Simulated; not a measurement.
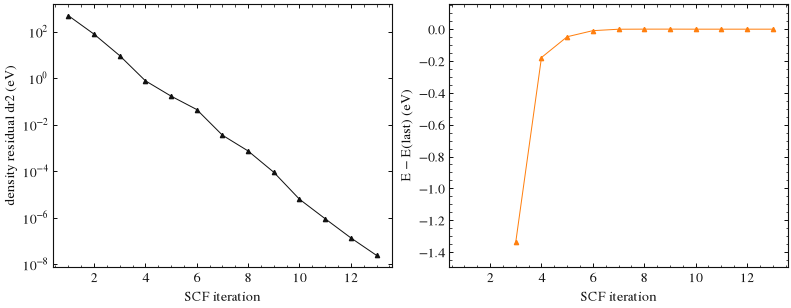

The plot shows the SCF iterations of a calculation: density residual dr2, Harris–Foulkes energy less its last value. The starting density is a sum of atomic densities corrected by a trained network. The first two energies lie far off the scale and aren't drawn.

Ru$_{5}$CO (slab, 7 atoms in the cell), run with an electronic-structure code.

```
crystal:
  lattice:
    - [2.6895239996, 0.0, 0.0]
    - [-1.3447619998, 2.3291961078, 0.0]
    - [0.0, 0.0, 28.6538418981]
  atoms:
    - { symbol: Ru, position: [0.6666666667, 0.3333333333, 0.2966443394] }
    - { symbol: Ru, position: [0.3333333333, 0.6666666667, 0.3708389441] }
    - { symbol: Ru, position: [0.6666129153, 0.3333870847, 0.444793578] }
    - { symbol: Ru, position: [0.3333402271, 0.6666597729, 0.5181085421] }
    - { symbol: Ru, position: [0.6556575862, 0.3443424138, 0.5944773305] }
    - { symbol: C, position: [0.0217867337, -0.0217867337, 0.6466336539] }
    - { symbol: O, position: [0.0123489168, -0.0123489168, 0.6874056929] }
basis:
  ecutwfc: "120 eV"
kpoints:
  mp_grid: { grid: [12, 12, 1] }
hamiltonian:
  xc: pbesol
scf:
  occupations: { method: gaussian, width: 0.1 }
  max_iter: 80
output:
  forces: true
  eigenvalues: true
efield:
  axis: 3
  dipole_correction: true
  ramp_width: 0.04
```

Command:
```bash
dft run input.yaml --threads 2 --pin off --max-ram 5120MiB --backend cpu --events-out ev --progress --plain --runs-dir out
```

Did the calculation converge?

It converged, after 13 iterations. The residual falls at every step.

Is anything amiss with this input?

The input holds a fault (a cutoff far too low). The SCF closed all the same, which doesn't make the results meaningful for the real system.

Time and hardware: the run behind this (7 atoms in its input) took 6.3 s on 2 threads of Arm Neoverse V2, with a peak memory of 0.31 GiB. The host was shared, and the program was a development build.
